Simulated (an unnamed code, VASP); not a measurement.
# GaN: VASP beside the unnamed code, part 2 of 2

Wanted: the spread between two codes on one cell, functional and k mesh.  Other levels of theory on this material are compared in a session of their own. Valence electrons are named where the data sets of a main pair hold unlike numbers.

VASP 6.6.1 and the unnamed code.

So far. Step 2 (VASP: band structure, PBE, spin-orbit coupling): The run ends at a pressure of 7.28 GPa, with forces up to 0.13 eV/Å.

The database entry behind the starting cell differs from later determinations by our own check (about 0.3 % short, ideal inner coordinate), so it need not match the best structure at ambient conditions.

## Step 3: unnamed code: band structure, PBE, spin-orbit coupling

Level of this step: the unnamed code beside VASP: Kohn-Sham DFT, plane waves, PBE, spin-orbit coupling (unnamed code).

The unnamed code runs on its fully relativistic PAW (standard-fr) files.

The same cell, functional, mesh and smearing now go to the unnamed code, which takes its cutoff from its data sets.

Contents of input.yaml:

```yaml
crystal:
  lattice:
    - [3.18, 0.0, 0.0]
    - [-1.59, 2.753960784, 0.0]
    - [0.0, 0.0, 5.166]
  atoms:
    - { symbol: Ga, position: [0.3333333333, 0.6666666667, 0.0] }
    - { symbol: Ga, position: [0.6666666667, 0.3333333333, 0.5] }
    - { symbol: "N", position: [0.3333333333, 0.6666666667, 0.375] }
    - { symbol: "N", position: [0.6666666667, 0.3333333333, 0.875] }
hamiltonian:
  xc: pbe
  pseudopotentials: { kind: paw_fr }
magnetization:
  noncollinear: true
  spin_orbit: true
kpoints:
  mp_grid: { grid: [7, 7, 4] }
  band_path:
    path:
      - [0.0, 0.0, 0.0]
      - [0.13333, 0.0, 0.0]
      - [0.3, 0.0, 0.0]
      - [0.46667, 0.0, 0.0]
      - [0.46667, 0.06667, 0.0]
      - [0.41111, 0.17778, 0.0]
      - [0.35556, 0.28889, 0.0]
      - [0.28889, 0.28889, 0.0]
      - [0.17778, 0.17778, 0.0]
      - [0.06667, 0.06667, 0.0]
      - [0.0, 0.0, 0.03333]
      - [0.0, 0.0, 0.2]
      - [0.0, 0.0, 0.36667]
      - [0.0, 0.0, 0.5]
      - [0.16667, 0.0, 0.5]
      - [0.3, 0.0, 0.5]
      - [0.46667, 0.0, 0.5]
      - [0.46667, 0.06667, 0.5]
      - [0.41111, 0.17778, 0.5]
      - [0.35556, 0.28889, 0.5]
      - [0.28889, 0.28889, 0.5]
      - [0.17778, 0.17778, 0.5]
      - [0.06667, 0.06667, 0.5]
      - [0.5, 0.0, 0.46667]
      - [0.5, 0.0, 0.3]
      - [0.5, 0.0, 0.13333]
      - [0.33333, 0.33333, 0.0]
      - [0.33333, 0.33333, 0.16667]
      - [0.33333, 0.33333, 0.33333]
      - [0.33333, 0.33333, 0.5]
    npoints: 1
scf:
  occupations: { method: gaussian, width: 0.02 }
  n_extra_bands: 16
output:
  forces: true
  stress: true
  eigenvalues: true
  write_density: true
  write_potential: true
  elf: true
  volumetric_format: npy
```

Started as:

```console
$ dft run input.yaml --threads 2 --pin off --max-ram 4608MiB --backend cpu --events-out ev --progress --plain --runs-dir out
```

Numbers of over 12 decimals in the logs are rounded to 6 here.

What it wrote:

```text
scf.n_extra_bands = 16 over 36 filled bands (N_el = 36.0): the run solves 52 bands
Engine: dft, aarch64-unknown-linux-gnu
Pseudopotentials: kind: paw_fr
Pseudopotential: Ga, paw_fr, valence charge 13, recommended cutoff 420 eV (normal), Ga.paw#standard-fr
Pseudopotential: N, paw_fr, valence charge 5, recommended cutoff 420 eV (normal), N.paw#standard-fr
Functional definition: PBE
  parameter kappa = 0.804
  parameter beta = 0.066725
  exchange = pbe_x(kappa = kappa, mu = beta*pi^2/3)
  correlation = pbe_c(beta = beta)
non-collinear run that drives no moment, with spin-orbit: no starting moment large enough to seed its density (crystal.atoms[].spin), no starting occupations that ask for one, no magnetisation constraint and no magnetic field, so the semilocal B_xc is pinned to zero
Crystal: 4 atoms, lattice volume = 45.242 Å³
Basis set: ecut = 420 eV, 881 PW (Γ), exchange–correlation on 48×48×72 points (8 copies of the dense FFT grid, shifted against one another)
Bands: 52, of which v1, the nominal top of the filled ones, is band 36 counted from 1 (35 counted from 0)
Symmetry: 12 space group operations + 12 with time reversal
Magnetic group: BNS 186.204 (UNI 1434), of the structure as read, at distance tolerance 3.6e-5 Å
k-points: 24 of 196 (time reversal used)
Projection manifold: j_resolved (fully-relativistic pseudo-atomic orbitals)
Non-local potential: Ga, projectors of the file, l = 0: 2, l = 1: 4, l = 2: 6, l = 3: 2
Non-local potential: N, projectors of the file, l = 0: 2, l = 1: 4, l = 2: 2
PAW form: soft (Blöchl's): semilocal exchange-correlation on the pseudo side does not see the compensation charge
PAW one-centre angular grid: Ga, 590 points (default); XC on 64 Gauss nodes
PAW one-centre angular grid: N, 110 points (default); XC on 64 Gauss nodes
Initial density: superposition of atomic densities (chi_scale 0.1, normalization cell, long waves kept (reshape's long-wave potential 0.00 eV rms))
Initial wavefunctions: pseudopotential atomic-orbital guess
Functional: x = pbe(κ = 0.804, μ = 0.219515), c = pbe(β = 0.066725)
SCF iter   1: F=—  HF=-8337.333692 eV  |F-HF|=—  |Δ(HF+E_count)|=         —  Δρ=1.07e-1  dr2=4.98e0  dr2_m=0.00e0 (ungated)  ethr=3.10e-3  |M|=0.00e0 ∫|m|=0.00e0 μB  |m|>n=0.0e0 m-floor=0.0e0 τ_xc=0.0e0  β_m=0.30  ⟨swp⟩=5.2  Hψ=5190  notcnv=0  defer=36
preconditioner: auto → Resta (q_TF=auto, 2.626 Å⁻¹)  ε∞=4.0  [insulator: Δε(μ)=2.776 eV  Ē_g=19.220 eV  σ=0.020 eV  W_gap=1.00  n_scr=22 (ndim 8)  ℏωp=33.1 eV  f_vac=0.000  D(μ)=0.00/eV (n_scr^D=0)  ε∞_Penn≈4.0]
spin=Noncollinear: Resta preconditioning applied to the charge; magnetization (m_x, m_y, m_z) channels mix plain (no charge-response kernel on spin).
SCF iter   2: F=—  HF=-8336.295031 eV  |F-HF|=—  |Δ(HF+E_count)|=    1.04e0  Δρ=5.96e-2  dr2=1.40e0  dr2_m=0.00e0 (ungated)  ethr=3.10e-3  |M|=0.00e0 ∫|m|=0.00e0 μB  |m|>n=0.0e0 m-floor=0.0e0 τ_xc=0.0e0  β_m=0.46  ⟨swp⟩=2.0  Hψ=1803  notcnv=0  defer=244
SCF iter   3: F=—  HF=-8335.964296 eV  |F-HF|=—  |Δ(HF+E_count)|=   3.31e-1  Δρ=2.16e-2  dr2=1.24e-1  dr2_m=0.00e0 (ungated)  ethr=3.10e-3  |M|=0.00e0 ∫|m|=0.00e0 μB  |m|>n=0.0e0 m-floor=0.0e0 τ_xc=0.0e0  β_m=0.70  ⟨swp⟩=2.0  Hψ=1430  notcnv=0  defer=244
SCF iter   4: F=—  HF=-8335.955571 eV  |F-HF|=—  |Δ(HF+E_count)|=   8.73e-3  Δρ=2.99e-3  dr2=4.69e-3  dr2_m=0.00e0 (ungated)  ethr=3.44e-4  |M|=0.00e0 ∫|m|=0.00e0 μB  |m|>n=0.0e0 m-floor=0.0e0 τ_xc=0.0e0  β_m=0.65  ⟨swp⟩=2.9  Hψ=2222  notcnv=0  defer=246
SCF iter   5: F=—  HF=-8335.955173 eV  |F-HF|=—  |Δ(HF+E_count)|=   3.99e-4  Δρ=2.23e-3  dr2=1.41e-3  dr2_m=0.00e0 (ungated)  ethr=1.30e-5  |M|=0.00e0 ∫|m|=0.00e0 μB  |m|>n=0.0e0 m-floor=0.0e0 τ_xc=0.0e0  β_m=0.80  ⟨swp⟩=2.0  Hψ=1996  notcnv=0  defer=246
SCF iter   6: F=—  HF=-8335.956246 eV  |F-HF|=—  |Δ(HF+E_count)|=   1.07e-3  Δρ=4.62e-4  dr2=6.93e-5  dr2_m=0.00e0 (ungated)  ethr=3.93e-6  |M|=0.00e0 ∫|m|=0.00e0 μB  |m|>n=0.0e0 m-floor=0.0e0 τ_xc=0.0e0  β_m=0.90  ⟨swp⟩=2.0  Hψ=1938  notcnv=0  defer=246
SCF iter   7: F=—  HF=-8335.956348 eV  |F-HF|=—  |Δ(HF+E_count)|=   1.02e-4  Δρ=8.31e-5  dr2=2.93e-6  dr2_m=0.00e0 (ungated)  ethr=1.93e-7  |M|=0.00e0 ∫|m|=0.00e0 μB  |m|>n=0.0e0 m-floor=0.0e0 τ_xc=0.0e0  β_m=0.95  ⟨swp⟩=2.5  Hψ=1889  notcnv=0  defer=246
SCF iter   8: F=-8335.956355 eV  HF=-8335.956355 eV  |F-HF|=8.09e-8  |Δ(HF+E_count)|=   6.83e-6  Δρ=1.20e-5  dr2=5.58e-8  dr2_m=0.00e0 (ungated)  ethr=2.78e-10  |M|=0.00e0 ∫|m|=0.00e0 μB  |m|>n=0.0e0 m-floor=0.0e0 τ_xc=0.0e0  ⟨swp⟩=11.2  Hψ=9297  notcnv=0
SCF 1 converged in 8 iterations: F = -8335.956355 eV  dr2 = 5.58e-8
  greatest PAW one-centre occupation: 0.995 electrons in one spin orbital (limit 2), on the Ga atom at site 0 (counted from 0), in its partial waves of l = 2
NSCF: frozen V_eff on 30 k-points
SCF converged after 8 iterations
Magnetization: |M| = 0.0000 μB,  M = (+0.0000, +0.0000, +0.0000) μB
Absolute magnetization: 0.0000 μB (∫|m|)
  site 0: m = (+0.0000, +0.0000, +0.0000) μB, |m| = 0.0000 μB  (R = 0.80 Å)
  site 1: m = (+0.0000, +0.0000, +0.0000) μB, |m| = 0.0000 μB  (R = 0.80 Å)
  site 2: m = (+0.0000, +0.0000, +0.0000) μB, |m| = 0.0000 μB  (R = 0.80 Å)
  site 3: m = (+0.0000, +0.0000, +0.0000) μB, |m| = 0.0000 μB  (R = 0.80 Å)
Free energy (F): -8335.956355 eV
Harris-Foulkes:  -8335.956355 eV  (|F-HF|=8.09e-8)
Internal energy: -8335.956355 eV  (E = F + TS)
E sigma→0 (E₀):  -8335.956355 eV
Fermi energy:    10.836056 eV
--- Per-component energies (eV) ---
  E_band       = -5.311642
  E_kinetic    = 495.440193
  E_local      = -3888.853820  (includes V_loc(G=0)·N_el)
  E_nonlocal   = 949.146176
  E_hartree    = 1791.400807
  E_xc         = -257.990166
  E_vxc        = -268.799451  (∫ρ·V_xc dr)
  E_paw        = -4241.272871  (= ΣΔE_a)
  E_vpaw       = -875.045665  (= ΣTr[D̂ρ^β])
  E_aug_tail   = 0.000054  (compensation charges beyond the density's cutoff)
  E_ewald      = -3183.826728
  E_smearing   = -0.000000  (= −TS)
  E_closure    = 0.000000  (closes the sum)
  Σ components = -8335.956355   (vs F -8335.956355, Δ=0.00e0)
--- Forces (eV/Å), atoms counted from 1 ---
  atom   1  Ga     0.00000000     0.00000000    -0.13678216
  atom   2  Ga     0.00000000    -0.00000000    -0.13678216
  atom   3  N     -0.00000000     0.00000000     0.13677296
  atom   4  N      0.00000000    -0.00000000     0.13677296
  max |Σ_I F_I| component: 1.84e-5 eV/Å
--- Stress (GPa, compression-positive) ---
        6.549370       0.000000      -0.000000
        0.000000       6.549370       0.000000
       -0.000000       0.000000       8.684860
  P = ⅓ Tr σ = 7.2612 GPa (72.612 kbar)
--- Band table (eV; the first three rows and the last of 24) ---
  k-point 0: bands = [... 32 lower, 9.8499, 9.8499, 9.8554, 9.8554, 11.8167, 11.8167, 14.1548, 14.1548, ... 12 higher]
  k-point 1: bands = [... 32 lower, 9.6845, 9.6845, 9.6949, 9.6949, 13.0044, 13.0044, 14.2599, 14.2599, ... 12 higher]
  k-point 2: bands = [... 32 lower, 9.3166, 9.3166, 9.3166, 9.3166, 14.1424, 14.1424, 14.1424, 14.1424, ... 12 higher]
  k-point 23: bands = [... 32 lower, 8.2848, 8.2848, 8.2973, 8.2973, 15.9924, 15.9924, 16.0186, 16.0186, ... 12 higher]
```

Run time: 11 s. Hardware: 2 threads of Arm Neoverse V2, shared host; peak memory 0.49 GiB; 22 s of CPU time.

## Step 4: Side by side

Known differences besides the potentials themselves: spin-orbit coupling enters by fully relativistic files in the unnamed code and inside the spheres in VASP; the cutoff is 420 eV in the unnamed code and 520 eV in VASP. Total energies have different zeros and are not compared.

Both answers:

| quantity | unnamed code | VASP | difference |
| --- | --- | --- | --- |
| pressure (GPa) | 7.26 | 7.28 | -0.02 |
| pressure without the unnamed code's Pulay correction (GPa) | 6.75 | 7.28 | -0.54 |
| gap over the path points (eV) | 1.961 | 1.970 | -0.008 |

Forces (eV/Å; atoms numbered as in POSCAR):

| atom | unnamed code x, y, z | VASP x, y, z |
| --- | --- | --- |
| Ga1 | 0.000, 0.000, -0.137 | 0.000, 0.000, -0.135 |
| Ga2 | 0.000, 0.000, -0.137 | 0.000, 0.000, -0.135 |
| N3 | 0.000, 0.000, 0.137 | 0.000, 0.000, 0.135 |
| N4 | 0.000, 0.000, 0.137 | 0.000, 0.000, 0.135 |

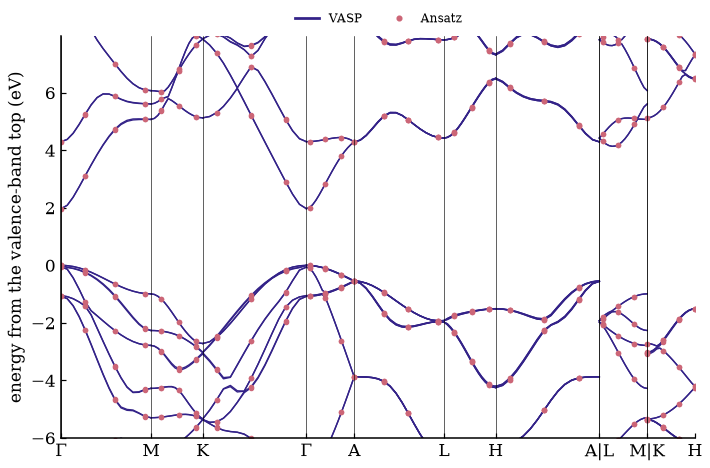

Bands from VASP (lines) and levels from the unnamed code (dots). Dots without a line are higher empty bands that the VASP plot leaves out.

Levels at points of the path, from each program's valence-band top (eV; 8 filled, then empty):

| k (reciprocal lattice) | unnamed code | VASP |
| --- | --- | --- |
| 0.000 0.000 0.000 | -1.05 -1.05 -0.06 -0.06 -0.01 -0.01 0.00 0.00 1.96 1.96 4.30 4.30 9.25 9.25 | -1.05 -1.05 -0.06 -0.06 -0.01 -0.01 0.00 0.00 1.97 1.97 4.30 4.30 9.26 9.26 |
| 0.133 0.000 0.000 | -1.42 -1.42 -1.27 -1.26 -0.26 -0.24 -0.16 -0.15 3.10 3.10 5.24 5.25 8.56 8.57 | -1.42 -1.42 -1.27 -1.26 -0.26 -0.24 -0.16 -0.15 3.10 3.11 5.24 5.25 8.56 8.57 |
| 0.300 0.000 0.000 | -3.53 -3.51 -2.27 -2.27 -1.09 -1.05 -0.65 -0.65 4.71 4.74 5.87 5.88 6.99 7.00 | -3.53 -3.51 -2.27 -2.27 -1.09 -1.05 -0.65 -0.65 4.71 4.74 5.87 5.87 6.99 7.00 |
| 0.467 0.000 0.000 | -4.33 -4.31 -2.77 -2.77 -2.21 -2.20 -0.98 -0.98 5.07 5.08 5.61 5.62 6.09 6.10 | -4.33 -4.31 -2.77 -2.77 -2.21 -2.20 -0.98 -0.98 5.07 5.08 5.61 5.62 6.10 6.10 |
| 0.467 0.067 0.000 | -4.25 -4.25 -3.00 -2.98 -2.29 -2.29 -1.18 -1.17 5.37 5.38 5.77 5.77 6.03 6.03 | -4.25 -4.25 -3.00 -2.98 -2.29 -2.29 -1.18 -1.17 5.37 5.38 5.77 5.78 6.03 6.04 |
| 0.411 0.178 0.000 | -4.35 -4.34 -3.63 -3.58 -2.45 -2.44 -1.97 -1.97 5.55 5.55 6.76 6.77 6.81 6.82 | -4.35 -4.34 -3.63 -3.58 -2.45 -2.44 -1.97 -1.97 5.55 5.55 6.76 6.77 6.81 6.82 |
| 0.356 0.289 0.000 | -5.13 -5.12 -3.30 -3.27 -2.83 -2.81 -2.65 -2.64 5.17 5.17 7.65 7.65 7.97 7.98 | -5.13 -5.12 -3.30 -3.27 -2.83 -2.81 -2.65 -2.64 5.17 5.17 7.65 7.65 7.97 7.97 |
| 0.289 0.289 0.000 | -4.68 -4.67 -3.64 -3.60 -2.52 -2.50 -2.50 -2.47 5.31 5.31 7.38 7.38 8.04 8.05 | -4.69 -4.67 -3.64 -3.60 -2.52 -2.50 -2.50 -2.47 5.30 5.31 7.38 7.38 8.04 8.04 |
| 0.178 0.178 0.000 | -3.93 -3.93 -2.63 -2.62 -1.16 -1.16 -1.07 -1.04 5.21 5.22 6.90 6.91 7.26 7.26 | -3.93 -3.93 -2.63 -2.62 -1.16 -1.16 -1.07 -1.04 5.21 5.23 6.90 6.91 7.26 7.26 |
| 0.067 0.067 0.000 | -1.46 -1.45 -0.94 -0.93 -0.21 -0.19 -0.15 -0.15 2.90 2.90 5.06 5.08 8.91 8.92 | -1.46 -1.45 -0.94 -0.93 -0.21 -0.19 -0.15 -0.14 2.90 2.91 5.06 5.08 8.91 8.92 |

The forces differ by 1.3 meV/Å r.m.s., which is 1.7 % of the r.m.s. force of 0.078 eV/Å (both taken over all components). Among the levels compared at these points, filled levels agree within 3 meV and empty ones within 8 meV. The unnamed code's pressure holds a Pulay correction of 0.52 GPa; VASP's holds none.

## Step 5: What came out

| Quantity | Value |
| --- | --- |
| largest difference of a filled level at the path points (band structure, PBE, spin-orbit coupling) | 3.1 meV |

**Reading.** The largest difference of a filled level at the path points is 3.1 meV (band structure, PBE, spin-orbit coupling), within the 80 meV picked in this series as the mark of a large difference. 8 further runs of this series are not shown here. Such differences can come from data sets, numerical settings and the points named under the comparisons, not from the functional's error against experiment.

[Lines on the potential files, build, host, timing and source positions are cut from VASP's logs without a mark.]

[Logs are printed without paths, hosts, clocks, repeated set-up lines and the standing remarks that a program may print on its own settings, such as how far it seeks lower states.]

[Hosts, paths, dates, database ids (printed as entryN), source tags and the programs' standing remarks are cut or masked in the printed files.]
